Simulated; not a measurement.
## SrMgF4 (Cmc2_1): the host for defect calculations

Aim: the runs on the perfect crystal SrMgF4 (Cmc2_1) that a defect calculation needs first.

Calculated with an electronic-structure code; plane-wave PAW DFT, PBEsol; single point of the host's primitive cell on a dense mesh, in the first sound run; inputs show where later runs differ.

**1. Starting point**

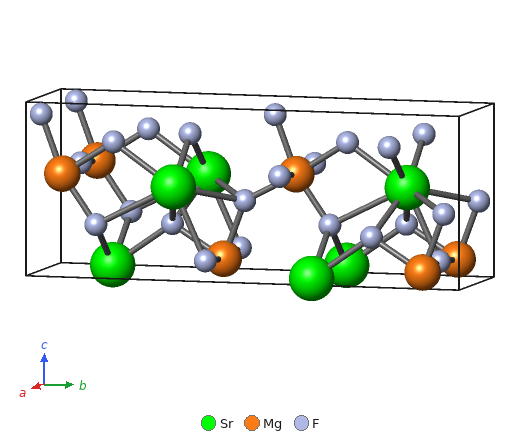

Start, viewed slightly off an axis; strontium green, magnesium orange, fluorine light blue. This picture shows the conventional cell, with its axes. Some periodic images of atoms are drawn too.

**2. Primitive cell on a dense mesh**

A dense mesh gives the host's converged energy, against which the supercell's sampling is tested.

dense/input.yaml

```yaml
crystal:
  lattice:
    - [1.9647705291, -7.240989046, 0.0]
    - [1.9647705291, 7.240989046, 0.0]
    - [0.0, 0.0, 5.6054436945]
  atoms:
    - { symbol: Sr, position: [0.3402192007, 0.6597807993, 0.0392822585] }
    - { symbol: Sr, position: [0.6597807993, 0.3402192007, 0.5392822585] }
    - { symbol: Mg, position: [0.9160135765, 0.0839864235, 0.5949253088] }
    - { symbol: Mg, position: [0.0839864235, 0.9160135765, 0.0949253088] }
    - { symbol: F, position: [0.838616425, 0.161383575, 0.308168208] }
    - { symbol: F, position: [0.161383575, 0.838616425, 0.808168208] }
    - { symbol: F, position: [0.0352468998, 0.9647531002, 0.4336431192] }
    - { symbol: F, position: [0.9647531002, 0.0352468998, 0.9336431192] }
    - { symbol: F, position: [0.797865472, 0.202134528, 0.7872277822] }
    - { symbol: F, position: [0.202134528, 0.797865472, 0.2872277822] }
    - { symbol: F, position: [0.4141717477, 0.5858282523, 0.6197343232] }
    - { symbol: F, position: [0.5858282523, 0.4141717477, 0.1197343232] }
basis:
  ecutwfc: 340
  xc_grid: 2
hamiltonian:
  xc: pbesol
kpoints:
  mp_grid: { grid: [7, 7, 5] }
scf:
  occupations: { method: fermi_dirac, width: 0.01 }
  max_iter: 80
```

On the command line:

```bash
$ dft run input.yaml --threads 4 --pin off --max-ram 7536MiB --backend cpu --events-out ev --progress --plain --runs-dir out
```

Numbers of over 12 decimals in the logs are rounded to 6 here.

Log:

```text
Warning: basis.ecutwfc = 340 eV is below the records' recommended 420 eV, and the density's cutoff is lower with it unless basis.ecutrho_ratio is high enough to keep the records' density cutoff: compare with a run at a higher cutoff
Engine: dft, x86_64-unknown-linux-gnu
Pseudopotentials: kind: paw
Pseudopotential: Sr, paw, valence charge 10, recommended cutoff 420 eV (normal), Sr.paw
Pseudopotential: Mg, paw, valence charge 10, recommended cutoff 420 eV (normal), Mg.paw
Pseudopotential: F, paw, valence charge 7, recommended cutoff 420 eV (normal), F.paw
Functional definition: PBEsol
  exchange = pbesol_x
  correlation = pbesol_c
Crystal: 12 atoms, lattice volume = 159.496 Å³
Basis set: ecut = 340 eV, 2265 PW (Γ), exchange–correlation on 96×96×72 points (8 copies of the dense FFT grid, shifted against one another)
Bands: 60, of which v1, the nominal top of the filled ones, is band 48 counted from 1 (47 counted from 0)
Symmetry: 4 space group operations
Space group: Cmc21 (ITA 36), of the structure as read, at distance tolerance 5.4e-5 Å
k-points: 48 of 245 (time reversal used)
Non-local potential: Sr, projectors of the file, l = 0: 3, l = 1: 2, l = 2: 2
Non-local potential: Mg, projectors of the file, l = 0: 3, l = 1: 2, l = 2: 1
Non-local potential: F, projectors of the file, l = 0: 2, l = 1: 2, l = 2: 1
PAW form: soft (Blöchl's): semilocal exchange-correlation on the pseudo side does not see the compensation charge
PAW frozen core: Sr, regenerated for the run's functional, and the local potential with it (the file was generated under x = pbe(κ = 0.804, μ = 0.219515), c = pbe(β = 0.066725))
PAW frozen core: Mg, regenerated for the run's functional, and the local potential with it (the file was generated under x = pbe(κ = 0.804, μ = 0.219515), c = pbe(β = 0.066725))
PAW frozen core: F, regenerated for the run's functional, and the local potential with it (the file was generated under x = pbe(κ = 0.804, μ = 0.219515), c = pbe(β = 0.066725))
PAW one-centre angular grid: Sr, 110 points (default); XC on 64 Gauss nodes
PAW one-centre angular grid: Mg, 110 points (default); XC on 64 Gauss nodes
PAW one-centre angular grid: F, 110 points (default); XC on 64 Gauss nodes
Initial density: superposition of atomic densities (neutral atoms: chi_scale 0, normalization atom), corrected by the library's trained network
Initial wavefunctions: pseudopotential atomic-orbital guess
Functional: x = pbesol(κ = 0.804, μ = 0.123457), c = pbesol(β = 0.046)
SCF iter   1: F=—  HF=-17233.088706 eV  |F-HF|=—  |Δ(HF+E_count)|=         —  Δρ=2.13e-2  dr2=3.00e-1  ethr=1.77e-3  ⟨swp⟩=7.7  Hψ=13543  notcnv=0  defer=35
preconditioner: auto → Resta (q_TF=auto, 2.507 Å⁻¹)  ε∞=3.2  [insulator: Δε(μ)=6.603 eV  Ē_g=17.094 eV  σ=0.010 eV  W_gap=1.00  n_scr=44 (ndim 8)  ℏωp=25.6 eV  f_vac=0.104  D(μ)=0.00/eV (n_scr^D=0)  ε∞_Penn≈3.2]
SCF iter   2: F=—  HF=-17232.995750 eV  |F-HF|=—  |Δ(HF+E_count)|=   9.30e-2  Δρ=3.45e-3  dr2=4.36e-3  ethr=3.13e-4  ⟨swp⟩=2.1  Hψ=5382  notcnv=0  defer=275
SCF iter   3: F=—  HF=-17232.999447 eV  |F-HF|=—  |Δ(HF+E_count)|=   3.70e-3  Δρ=1.86e-3  dr2=1.00e-3  ethr=4.54e-6  ⟨swp⟩=2.0  Hψ=4916  notcnv=0  defer=131
automatic band count: iteration 3 solves 57 bands in place of 60: the levels show a gap, and the empty bands left out lie too high to hold charge; the band table lists the bands solved (type scf.n_extra_bands for more)
SCF iter   4: F=—  HF=-17233.001346 eV  |F-HF|=—  |Δ(HF+E_count)|=   1.90e-3  Δρ=3.67e-4  dr2=9.24e-5  ethr=1.04e-6  ⟨swp⟩=2.0  Hψ=4142  notcnv=0  defer=131
SCF iter   5: F=—  HF=-17233.001425 eV  |F-HF|=—  |Δ(HF+E_count)|=   7.94e-5  Δρ=9.72e-5  dr2=1.04e-5  ethr=9.62e-8  ⟨swp⟩=2.0  Hψ=4428  notcnv=0  defer=131
SCF iter   6: F=—  HF=-17233.001427 eV  |F-HF|=—  |Δ(HF+E_count)|=   1.55e-6  Δρ=2.97e-5  dr2=1.58e-6  ethr=1.08e-8  ⟨swp⟩=2.0  Hψ=4402  notcnv=0  defer=131
SCF iter   7: F=-17233.001427 eV  HF=-17233.001427 eV  |F-HF|=9.31e-9  |Δ(HF+E_count)|=   3.69e-7  Δρ=5.53e-6  dr2=3.94e-8  ethr=1.66e-10  ⟨swp⟩=2.0  Hψ=7703  notcnv=0
SCF 1 converged in 7 iterations: F = -17233.001427 eV  dr2 = 3.94e-8
  greatest PAW one-centre occupation: 1.000 electrons in one spin orbital (limit 2), on the Mg atom at site 3 (counted from 0), in its partial waves of l = 0
SCF converged after 7 iterations
Free energy (F): -17233.001427 eV
Harris-Foulkes:  -17233.001427 eV  (|F-HF|=9.31e-9)
Internal energy: -17233.001427 eV  (E = F + TS)
E sigma→0 (E₀):  -17233.001427 eV
Fermi energy:    6.378034 eV
--- Per-component energies (eV) ---
  E_band       = -1081.413977
  E_kinetic    = 2321.714482
  E_local      = -9210.542014  (includes V_loc(G=0)·N_el)
  E_nonlocal   = 1173.020217
  E_hartree    = 3258.156442
  E_xc         = -1040.669245
  E_vxc        = -1223.049356  (∫ρ·V_xc dr)
  E_paw        = -7396.829101  (= ΣΔE_a)
  E_vpaw       = -658.911062  (= ΣTr[D̂ρ^β])
  E_aug_tail   = 0.044199  (compensation charges beyond the density's cutoff)
  E_ewald      = -6338.622368
  E_core_change = 0.725960  (= ΣΔE_core)
  E_smearing   = -0.000000  (= −TS)
  E_closure    = 0.000000  (closes the sum)
  Σ components = -17233.001427   (vs F -17233.001427, Δ=0.00e0)
```

It took 4 s on 4 threads of Intel Xeon Platinum 8488C (Sapphire Rapids), shared host; peak memory 0.63 GiB; 15 s of CPU time.

**3. Self-consistent run**

This step: plane-wave PAW DFT, PBEsol; single point of the defect-free supercell, a test of its k-points.

System of this step: SrMgF4 (Cmc2_1). The cell holds 48 atoms: 8 Sr, 8 Mg and 32 F. Cell: a = 7.859 Å, b = 11.211 Å, c = 7.503 Å, α = 90.0°, β = 105.2°, γ = 90.0°.

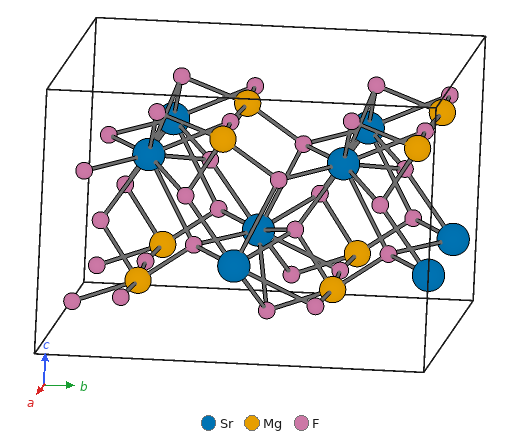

The cell of this step (strontium blue, magnesium orange, fluorine pink).

pristine.sampling/input.yaml

```yaml
crystal:
  lattice:
    - [7.8590821163, 0.0, 0.0]
    - [0.0, 0.0, -11.2108873891]
    - [-1.9647705291, 7.240989046, 0.0]
  atoms:
    - { symbol: Sr, position: [0.3298903996, 0.4803588708, 0.3195615986] }
    - { symbol: Sr, position: [0.1701096004, 0.2303588708, 0.6804384014] }
    - { symbol: Mg, position: [0.0419932118, 0.2025373456, 0.1679728471] }
    - { symbol: Mg, position: [0.4580067882, 0.4525373456, 0.8320271529] }
    - { symbol: F, position: [0.0806917875, 0.345915896, 0.32276715] }
    - { symbol: F, position: [0.4193082125, 0.095915896, 0.67723285] }
    - { symbol: F, position: [0.4823765501, 0.2831784404, 0.9295062003] }
    - { symbol: F, position: [0.0176234499, 0.0331784404, 0.0704937997] }
    - { symbol: F, position: [0.101067264, 0.1063861089, 0.4042690559] }
    - { symbol: F, position: [0.398932736, 0.3563861089, 0.5957309441] }
    - { symbol: F, position: [0.2929141262, 0.1901328384, 0.1716565046] }
    - { symbol: F, position: [0.2070858738, 0.4401328384, 0.8283434954] }
    - { symbol: Sr, position: [0.3298903996, 0.9803588708, 0.3195615986] }
    - { symbol: Sr, position: [0.1701096004, 0.7303588707, 0.6804384014] }
    - { symbol: Mg, position: [0.0419932118, 0.7025373456, 0.1679728471] }
    - { symbol: Mg, position: [0.4580067882, 0.9525373456, 0.8320271529] }
    - { symbol: F, position: [0.0806917875, 0.845915896, 0.32276715] }
    - { symbol: F, position: [0.4193082125, 0.595915896, 0.67723285] }
    - { symbol: F, position: [0.4823765501, 0.7831784404, 0.9295062003] }
    - { symbol: F, position: [0.0176234499, 0.5331784404, 0.0704937997] }
    - { symbol: F, position: [0.101067264, 0.6063861089, 0.4042690559] }
    - { symbol: F, position: [0.398932736, 0.8563861089, 0.5957309441] }
    - { symbol: F, position: [0.2929141262, 0.6901328384, 0.1716565046] }
    - { symbol: F, position: [0.2070858738, 0.9401328384, 0.8283434954] }
    - { symbol: Sr, position: [0.8298903996, 0.4803588708, 0.3195615986] }
    - { symbol: Sr, position: [0.6701096004, 0.2303588708, 0.6804384014] }
    - { symbol: Mg, position: [0.5419932118, 0.2025373456, 0.1679728471] }
    - { symbol: Mg, position: [0.9580067882, 0.4525373456, 0.8320271529] }
    - { symbol: F, position: [0.5806917875, 0.345915896, 0.32276715] }
    - { symbol: F, position: [0.9193082125, 0.095915896, 0.67723285] }
    - { symbol: F, position: [0.9823765501, 0.2831784404, 0.9295062003] }
    - { symbol: F, position: [0.5176234499, 0.0331784404, 0.0704937997] }
    - { symbol: F, position: [0.601067264, 0.1063861089, 0.4042690559] }
    - { symbol: F, position: [0.898932736, 0.3563861089, 0.5957309441] }
    - { symbol: F, position: [0.7929141262, 0.1901328384, 0.1716565046] }
    - { symbol: F, position: [0.7070858738, 0.4401328384, 0.8283434954] }
    - { symbol: Sr, position: [0.8298903996, 0.9803588708, 0.3195615986] }
    - { symbol: Sr, position: [0.6701096004, 0.7303588707, 0.6804384014] }
    - { symbol: Mg, position: [0.5419932118, 0.7025373456, 0.1679728471] }
    - { symbol: Mg, position: [0.9580067882, 0.9525373456, 0.8320271529] }
    - { symbol: F, position: [0.5806917875, 0.845915896, 0.32276715] }
    - { symbol: F, position: [0.9193082125, 0.595915896, 0.67723285] }
    - { symbol: F, position: [0.9823765501, 0.7831784404, 0.9295062003] }
    - { symbol: F, position: [0.5176234499, 0.5331784404, 0.0704937997] }
    - { symbol: F, position: [0.601067264, 0.6063861089, 0.4042690559] }
    - { symbol: F, position: [0.898932736, 0.8563861089, 0.5957309441] }
    - { symbol: F, position: [0.7929141262, 0.6901328384, 0.1716565046] }
    - { symbol: F, position: [0.7070858738, 0.9401328384, 0.8283434954] }
basis:
  ecutwfc: 340
  xc_grid: 2
hamiltonian:
  xc: pbesol
kpoints:
  mp_grid: { grid: [1, 1, 1] }
scf:
  occupations: { method: fermi_dirac, width: 0.01 }
  max_iter: 80
```

Log:

```text
[...]
Crystal: 48 atoms, lattice volume = 637.984 Å³
Basis set: ecut = 340 eV, 9091 PW (Γ), exchange–correlation on 96×144×96 points (8 copies of the dense FFT grid, shifted against one another)
Bands: 240, of which v1, the nominal top of the filled ones, is band 192 counted from 1 (191 counted from 0)
Symmetry: 8 space group operations
[...]
k-points: 1
[...]
SCF iter   1: F=—  HF=-68932.267406 eV  |F-HF|=—  |Δ(HF+E_count)|=         —  Δρ=2.16e-2  dr2=1.27e0  ethr=1.77e-3  ⟨swp⟩=8.0  Hψ=1154  notcnv=0  defer=3
[...]
SCF iter   7: F=-68931.916794 eV  HF=-68931.916794 eV  |F-HF|=7.96e-8  |Δ(HF+E_count)|=   7.65e-7  Δρ=7.81e-6  dr2=2.59e-7  ethr=1.66e-10  ⟨swp⟩=2.0  Hψ=641  notcnv=0
SCF 1 converged in 7 iterations: F = -68931.916794 eV  dr2 = 2.59e-7
[...]
SCF converged after 7 iterations
Free energy (F): -68931.916794 eV
[...]
Internal energy: -68931.916794 eV  (E = F + TS)
E sigma→0 (E₀):  -68931.916794 eV
Fermi energy:    6.370687 eV
[...]
```

Run time: 1.4 s. Hardware: 4 threads; peak memory 0.68 GiB; 4.8 s of CPU time.

Numbers from this step:

```
energy over dense mesh : 0.001852 eV/atom
```

**4. Defect free supercell relaxed from its symmetric sites**

This cell, the one that will hold the defects, is built from the relaxed host. Its coarser k-points can move the atoms a little, so it is relaxed from the symmetric sites, as the reference for the test of stability.

This step: plane-wave PAW DFT, PBEsol; relaxation of the defect-free supercell from its symmetric sites.

pristine.symmetric/input.yaml, as its differences from pristine.sampling/input.yaml of step 3:

```diff
@@ -64 +64,12 @@
   max_iter: 80
+output:
+  forces: true
+relax:
+  f_tol: 0.01
+  max_steps: 60
+  escape_saddle: false
+checkpoint:
+  write: "../pristine.symmetric.run"
+  compress: false
+  write_wavefunctions: false
+  write_every: 100000
```

Log:

```text
[... repeated set-up lines and file paths are left out, and long positions are rounded to six places ...]
[...]
Crystal: 48 atoms, lattice volume = 637.984 Å³
Basis set: ecut = 340 eV, 9091 PW (Γ), exchange–correlation on 96×144×96 points (8 copies of the dense FFT grid, shifted against one another)
Bands: 240, of which v1, the nominal top of the filled ones, is band 192 counted from 1 (191 counted from 0)
Symmetry: 8 space group operations
[...]
k-points: 1
[...]
SCF iter   1: F=—  HF=-68932.267406 eV  |F-HF|=—  |Δ(HF+E_count)|=         —  Δρ=2.16e-2  dr2=1.27e0  ethr=1.77e-3  ⟨swp⟩=8.0  Hψ=1154  notcnv=0  defer=3
[...]
SCF iter   7: F=-68931.916794 eV  HF=-68931.916794 eV  |F-HF|=8.15e-8  |Δ(HF+E_count)|=   7.73e-7  Δρ=7.78e-6  dr2=2.59e-7  ethr=6.51e-10  ⟨swp⟩=4.0  Hψ=788  notcnv=0
SCF 1 converged in 7 iterations: F = -68931.916794 eV  dr2 = 2.59e-7
[...]
relax step   1: F+E_penalty+E_count = -68931.91679416 eV  Δ(F+E_penalty+E_count) = +0.000e0 eV  max|allowed force component| = 1.540e-2 eV/Å  Δτ_max = 0.0000 Å  (7 SCF iters, dr2 threshold 2.50e-6 eV, accepted)
[...]
iter 1 solved again at ethr=4.02e-8 eV; its pass at ethr=3.10e-3 eV (dr2=1.54e-4 eV) is discarded
[...]
SCF iter   5: F=-68931.917151 eV  HF=-68931.917151 eV  |F-HF|=1.39e-8  |Δ(HF+E_count)|=   4.90e-9  Δρ=3.48e-6  dr2=4.94e-8  ethr=2.60e-11  ⟨swp⟩=4.0  Hψ=786  notcnv=0
SCF 2 converged in 5 iterations: F = -68931.917151 eV  dr2 = 4.94e-8
relax step   2: F+E_penalty+E_count = -68931.91715081 eV  Δ(F+E_penalty+E_count) = -3.567e-4 eV  max|allowed force component| = 6.214e-3 eV/Å  Δτ_max = 0.0023 Å  (5 SCF iters, accepted)
SCF converged after 5 iterations
Free energy (F): -68931.917151 eV
[...]
Internal energy: -68931.917151 eV  (E = F + TS)
E sigma→0 (E₀):  -68931.917151 eV
Fermi energy:    6.370076 eV
[...]
--- Forces (eV/Å), atoms counted from 1 ---
  atom   1  Sr    -0.00329616    -0.00152786    -0.00364875
  atom   2  Sr     0.00329616     0.00152786    -0.00364875
  atom   3  Mg     0.00061430     0.00060695    -0.00189105
  atom   4  Mg    -0.00061430    -0.00060695    -0.00189105
  atom   5  F     -0.00103443     0.00301626    -0.00090960
  atom   6  F      0.00103443    -0.00301626    -0.00090960
  atom   7  F     -0.00037356    -0.00407801     0.00206458
  atom   8  F      0.00037356     0.00407801     0.00206458
  atom   9  F      0.00239099     0.00253934    -0.00182582
  atom  10  F     -0.00239099    -0.00253934    -0.00182582
  atom  11  F     -0.00086787    -0.00033761     0.00621413
  atom  12  F      0.00086787     0.00033761     0.00621413
  atom  13  Sr    -0.00329616    -0.00152786    -0.00364875
  atom  14  Sr     0.00329616     0.00152786    -0.00364875
  atom  15  Mg     0.00061430     0.00060695    -0.00189105
  atom  16  Mg    -0.00061430    -0.00060695    -0.00189105
  atom  17  F     -0.00103443     0.00301626    -0.00090960
  atom  18  F      0.00103443    -0.00301626    -0.00090960
  atom  19  F     -0.00037356    -0.00407801     0.00206458
  atom  20  F      0.00037356     0.00407801     0.00206458
  atom  21  F      0.00239099     0.00253934    -0.00182582
  atom  22  F     -0.00239099    -0.00253934    -0.00182582
  atom  23  F     -0.00086787    -0.00033761     0.00621413
  atom  24  F      0.00086787     0.00033761     0.00621413
  atom  25  Sr    -0.00329616    -0.00152786    -0.00364875
  atom  26  Sr     0.00329616     0.00152786    -0.00364875
  atom  27  Mg     0.00061430     0.00060695    -0.00189105
  atom  28  Mg    -0.00061430    -0.00060695    -0.00189105
  atom  29  F     -0.00103443     0.00301626    -0.00090960
  atom  30  F      0.00103443    -0.00301626    -0.00090960
  atom  31  F     -0.00037356    -0.00407801     0.00206458
  atom  32  F      0.00037356     0.00407801     0.00206458
  atom  33  F      0.00239099     0.00253934    -0.00182582
  atom  34  F     -0.00239099    -0.00253934    -0.00182582
  atom  35  F     -0.00086787    -0.00033761     0.00621413
  atom  36  F      0.00086787     0.00033761     0.00621413
  atom  37  Sr    -0.00329616    -0.00152786    -0.00364875
  atom  38  Sr     0.00329616     0.00152786    -0.00364875
  atom  39  Mg     0.00061430     0.00060695    -0.00189105
  atom  40  Mg    -0.00061430    -0.00060695    -0.00189105
  atom  41  F     -0.00103443     0.00301626    -0.00090960
  atom  42  F      0.00103443    -0.00301626    -0.00090960
  atom  43  F     -0.00037356    -0.00407801     0.00206458
  atom  44  F      0.00037356     0.00407801     0.00206458
  atom  45  F      0.00239099     0.00253934    -0.00182582
  atom  46  F     -0.00239099    -0.00253934    -0.00182582
  atom  47  F     -0.00086787    -0.00033761     0.00621413
  atom  48  F      0.00086787     0.00033761     0.00621413
  max |Σ_I F_I| component: 2.79e-5 eV/Å
--- Relaxed structure (2 steps of the walk, 2 accepted, 0 SCFs on fresh bases) ---
  F+E_penalty+E_count = -68931.91715081 eV   max|allowed force component| = 6.214e-3 eV/Å
  atoms:
    - { symbol: Sr, position: [0.329876, 0.480341, 0.319600] }
    - { symbol: Sr, position: [0.170124, 0.230341, 0.680400] }
    - { symbol: Mg, position: [0.042024, 0.202591, 0.167871] }
    - { symbol: Mg, position: [0.457976, 0.452591, 0.832129] }
    - { symbol: F, position: [0.080708, 0.345971, 0.322728] }
    - { symbol: F, position: [0.419292, 0.095971, 0.677272] }
    - { symbol: F, position: [0.482290, 0.283168, 0.929307] }
    - { symbol: F, position: [0.017710, 0.033168, 0.070693] }
    - { symbol: F, position: [0.101290, 0.106416, 0.404126] }
    - { symbol: F, position: [0.398710, 0.356416, 0.595874] }
    - { symbol: F, position: [0.292939, 0.190024, 0.171550] }
    - { symbol: F, position: [0.207061, 0.440024, 0.828450] }
    - { symbol: Sr, position: [0.329876, 0.980341, 0.319600] }
    - { symbol: Sr, position: [0.170124, 0.730341, 0.680400] }
    - { symbol: Mg, position: [0.042024, 0.702591, 0.167871] }
    - { symbol: Mg, position: [0.457976, 0.952591, 0.832129] }
    - { symbol: F, position: [0.080708, 0.845971, 0.322728] }
    - { symbol: F, position: [0.419292, 0.595971, 0.677272] }
    - { symbol: F, position: [0.482290, 0.783168, 0.929307] }
    - { symbol: F, position: [0.017710, 0.533168, 0.070693] }
    - { symbol: F, position: [0.101290, 0.606416, 0.404126] }
    - { symbol: F, position: [0.398710, 0.856416, 0.595874] }
    - { symbol: F, position: [0.292939, 0.690024, 0.171550] }
    - { symbol: F, position: [0.207061, 0.940024, 0.828450] }
    - { symbol: Sr, position: [0.829876, 0.480341, 0.319600] }
    - { symbol: Sr, position: [0.670124, 0.230341, 0.680400] }
    - { symbol: Mg, position: [0.542024, 0.202591, 0.167871] }
    - { symbol: Mg, position: [0.957976, 0.452591, 0.832129] }
    - { symbol: F, position: [0.580708, 0.345971, 0.322728] }
    - { symbol: F, position: [0.919292, 0.095971, 0.677272] }
    - { symbol: F, position: [0.982290, 0.283168, 0.929307] }
    - { symbol: F, position: [0.517710, 0.033168, 0.070693] }
    - { symbol: F, position: [0.601290, 0.106416, 0.404126] }
    - { symbol: F, position: [0.898710, 0.356416, 0.595874] }
    - { symbol: F, position: [0.792939, 0.190024, 0.171550] }
    - { symbol: F, position: [0.707061, 0.440024, 0.828450] }
    - { symbol: Sr, position: [0.829876, 0.980341, 0.319600] }
    - { symbol: Sr, position: [0.670124, 0.730341, 0.680400] }
    - { symbol: Mg, position: [0.542024, 0.702591, 0.167871] }
    - { symbol: Mg, position: [0.957976, 0.952591, 0.832129] }
    - { symbol: F, position: [0.580708, 0.845971, 0.322728] }
    - { symbol: F, position: [0.919292, 0.595971, 0.677272] }
    - { symbol: F, position: [0.982290, 0.783168, 0.929307] }
    - { symbol: F, position: [0.517710, 0.533168, 0.070693] }
    - { symbol: F, position: [0.601290, 0.606416, 0.404126] }
    - { symbol: F, position: [0.898710, 0.856416, 0.595874] }
    - { symbol: F, position: [0.792939, 0.690024, 0.171550] }
    - { symbol: F, position: [0.707061, 0.940024, 0.828450] }
```

Run time: 2.6 s. Hardware: 4 threads; peak memory 0.71 GiB; 8.7 s of CPU time.

Hardly anything moved in the relaxation; the energy changed by under 0.2 meV an atom.

(Part 1 of 2 ends here.)

[Logs are printed without paths, hosts, clocks, repeated set-up lines and the standing remarks that a program may print on its own settings, such as how far it seeks lower states.]

[Hosts, paths, dates, database ids (printed as entryN), source tags and the programs' standing remarks are cut or masked in the printed files.]

[Runs of the host that timed out are not shown.]

[For some hosts the program warned that the k-mesh of the response run may be too coarse for force constants and the static dielectric constant; such warnings are not always shown.]
